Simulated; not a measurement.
# From HSE06 to G0W0: CdTe (F-43m)

How far does one-shot GW move the HSE06 gap of CdTe (F-43m)?

Program: an electronic-structure code. Level of theory: HSE06, then G0W0 on it, plane waves, PAW. Results are calculated unless marked as measured.

**What was measured.**

- Gap 1.32 ± 0.02 eV: direct optical gap from Tauc analysis, 2.5 h deposition; UV-vis diffuse reflectance; film (electrodeposited 2.5 h on FTO, nearly stoichiometric) (“Electrodeposition of CdTe Thin Films for Solar Energy Water Splitting”, 2020, pmc:7177234).

- Gap 1.592 eV: near-band-edge L1 bound-exciton energy extrapolated to 0 K (Varshni), slightly below the true gap; temperature-dependent photoluminescence; 0 K; bulk crystal (vertical Bridgman single crystal) (“Photoluminescence characteristics of Cd1-xMnxTe single crystals grown by the vertical Bridgman method”, 2012, pmc:3275455).

- Gap 1.48 ± 0.02 eV: direct optical gap from Tauc analysis, 1.5 h deposition; UV-vis diffuse reflectance; film (electrodeposited 1.5 h on FTO, Te-rich) (“Electrodeposition of CdTe Thin Films for Solar Energy Water Splitting”, 2020, pmc:7177234).

Most raw output is cut from this account.

In doubt: masses and optical values from hybrid runs of this build are listed as unsure (step 3), which bears on the screening that GW takes from such a start.

### 1. The structure

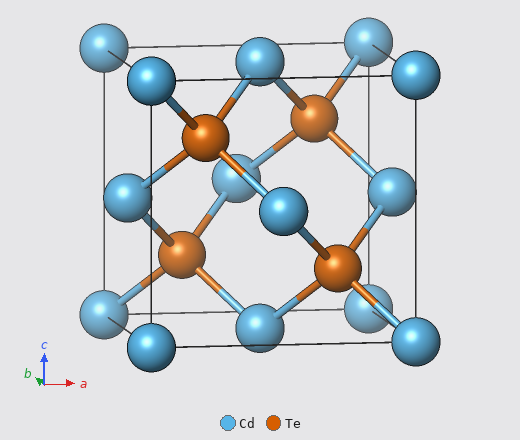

Start, viewed slightly off an axis; cadmium blue, tellurium orange. This picture shows the conventional cell, with its axes. Bonds to atoms that aren't drawn are left out. Some periodic images of atoms are drawn too.

The cell and positions come from the Crystallography Open Database and are kept as given unless a step says otherwise. Spin-orbit coupling is left out unless a step names it. The default PAW set here is soft_2. Its files were made with PBE.

### 2. HSE06 levels on the mesh and at the corners of the zone

The screened hybrid is the usual rung above semilocal functionals: a quarter of exact exchange, cut off beyond a few ångström.

This step: DFT, HSE06, plane waves, PAW.

Contents of input.yaml:

```yaml
crystal:
  lattice:
    - [0.0, 3.24, 3.24]
    - [3.24, 0.0, 3.24]
    - [3.24, 3.24, 0.0]
  atoms:
    - { symbol: Cd, position: [0.0, 0.0, 0.0] }
    - { symbol: Te, position: [0.25, 0.25, 0.25] }
kpoints:
  mp_grid: { grid: [4, 4, 4] }
  band_path:
    path:
      - [0.0, 0.0, 0.0]
      - [-0.5, -0.5, 0.0]
      - [-0.375, -0.375, 0.25]
      - [-0.375, 0.0, 0.375]
      - [0.0, 0.0, 0.5]
      - [-0.5, -0.25, 0.25]
    npoints: 1
hamiltonian:
  xc: hse06
scf:
  occupations: { method: fixed }
  n_extra_bands: 4
output:
  eigenvalues: true
```

Started as:

```bash
> dft run input.yaml --threads 3 --pin off --max-ram 92160MiB --backend cuda --events-out ev --progress --plain --runs-dir out --devices 1 --max-vram 13GiB  # rebuilt from the run's record
```

Elapsed: 12 s, on 1 × NVIDIA H100 80GB HBM3 (shared by 6 runs) with 3 threads of AMD EPYC 7R13 (Zen 3), shared host; peak memory 1.1 GiB; 13 s of CPU time.

Numbers from this step:

```
gap                     : 1.654 eV
valence top at          : Γ
conduction bottom at    : Γ
least direct gap        : 1.654 eV
exact-exchange fraction : 0.25
```

The gap is direct, at Γ.

### 3. One-shot GW

Now the one-shot GW correction: screening in the RPA, then the self-energy of the levels asked for.

This step: G0W0 on HSE06, plane waves, PAW.

input.yaml, the sections that differ from step 2:

```yaml
kpoints:
  mp_grid: { grid: [4, 4, 4] }
scf:
  occupations: { method: fixed }
gw:
  n_empty_bands: 203
  ecut_chi: 120
  qp_bands: [v2, c2]
  qp_kpoints: band_edges
  screening: { model: contour_deformation }
# crystal, hamiltonian: as in step 2
# output: removed
```

The job ended after 21 s (1 × NVIDIA H100 80GB HBM3 (shared by 6 runs) with 3 threads; peak memory 1.3 GiB; 25 s of CPU time).

This step gave:

| Quantity | Value |
| --- | --- |
| bands summed | 221 |
| RPA ε∞ on this mesh (eigenvalues) | 8.864, 8.864, 8.864 |
| plane waves in the screening matrix | 181 |
| q-points in the mesh | 64 |
| G0W0 gap on the mesh | 1.900 eV |
| k of the valence top | 0, 0, 0 |
| k of the conduction bottom | 0, 0, 0 |
| starting gap on the mesh | 1.654 eV |
| Z at the valence top | 0.7823 |
| Z at the conduction bottom | 0.8026 |
| least direct G0W0 gap on the computed points | 1.900 eV |

The gap on the mesh goes from 1.65 eV to 1.90 eV, a correction of +0.25 eV. Between the two edge states, bare exchange in place of the xc potential would open the gap by 5.34 eV, and correlation takes back 5.09 eV.

Limits: finite bands, cutoff and mesh; no spin-orbit coupling. v1 is the top filled band, c1 the lowest empty one. The levels before and after the correction (eV, zero at the valence-band top of each column):

|  | conduction bottom | valence top |
| --- | --- | --- |
| HSE06 | 1.65 | 0.00 |
| G0W0 | 1.90 | 0.00 |

|  | level | occupation | energy (eV) |
| --- | --- | --- | --- |
| HSE06 | Γ v2-v1 | 2 | 0.000 |
| HSE06 | Γ c1 | 0 | 1.654 |
| HSE06 | Γ c2 | 0 | 5.467 |
| G0W0 | Γ v2-v1 | 2 | 0.000 |
| G0W0 | Γ c1 | 0 | 1.900 |
| G0W0 | Γ c2 | 0 | 5.702 |

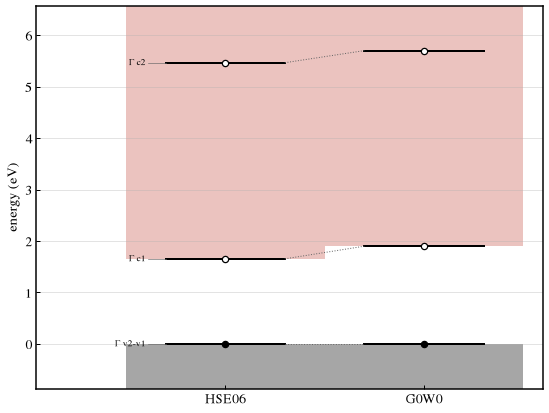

Levels before and after the correction. Shaded: valence and conduction bands. Filled marks are occupied levels, open marks empty ones.

How the two edges are built up, in eV (the quasiparticle level is the starting level plus Σx plus Σc less Vxc):

| run | edge | start | Σx | Σc | Vxc | Z | QP |
| --- | --- | --- | --- | --- | --- | --- | --- |
| G0W0 | valence top | 6.99 | -17.73 | 1.31 | -16.15 | 0.78 | 6.72 |
| G0W0 | conduction bottom | 8.65 | -8.87 | -3.78 | -12.63 | 0.80 | 8.62 |

For a hybrid start, Vxc holds its share of exact exchange.

### 4. Results

```
HSE06 gap            : 1.65 eV, direct
G0W0 gap on the mesh : 1.90 eV, from k = Γ to k = Γ
GW settings          : 4×4×4 mesh, 203 empty bands, screening to 120 eV
known limits         : not at the basis limit; no spin-orbit coupling
```

**Reading.** The correction moves the gap on the mesh from 1.65 eV to 1.90 eV (+0.25 eV): the valence edge shifts by −0.27 eV and the conduction edge by −0.02 eV on the run's own scale. Z is 0.78 and 0.80 at the edges, as usual for well-defined quasiparticles. Bands and cutoff are finite, so the gap is not at the basis limit. The miss can reach some tenths of an eV and take either sign; the mesh is an error of its own. Against experiment, by G0W0@HSE06: the direct gap of 1.90 eV lies +0.58 eV from the measured 1.32 ± 0.02 eV (direct, 2020); the direct gap of 1.90 eV lies +0.31 eV from the measured 1.592 eV (exciton, 0 K, 2012); the direct gap of 1.90 eV lies +0.42 eV from the measured 1.48 ± 0.02 eV (direct, 2020). An exciton line or allowed optical edge lies below the quasiparticle gap by the binding energy; a forbidden edge can push the onset above it. The calculation has static nuclei and no excitons; a measured gap holds zero-point and thermal motion, which mostly lowers it. With atoms this heavy the missing spin-orbit coupling can matter too.

[Paths, hosts, dates, memory and timing lines, banners, echoed tables and standing remarks are left out of the program output.]

[Logs are printed without paths, hosts, clocks, repeated set-up lines and the standing remarks that a program may print on its own settings, such as how far it seeks lower states.]

[Runs of the session that timed out or met a known fault of the program may be left out.]

[Cells called generated may have been cut or substituted from an entry of the Crystallography Open Database or the Materials Project.]

[Hosts, paths, dates, database ids (printed as entryN), source tags and the programs' standing remarks are cut or masked in the printed files.]
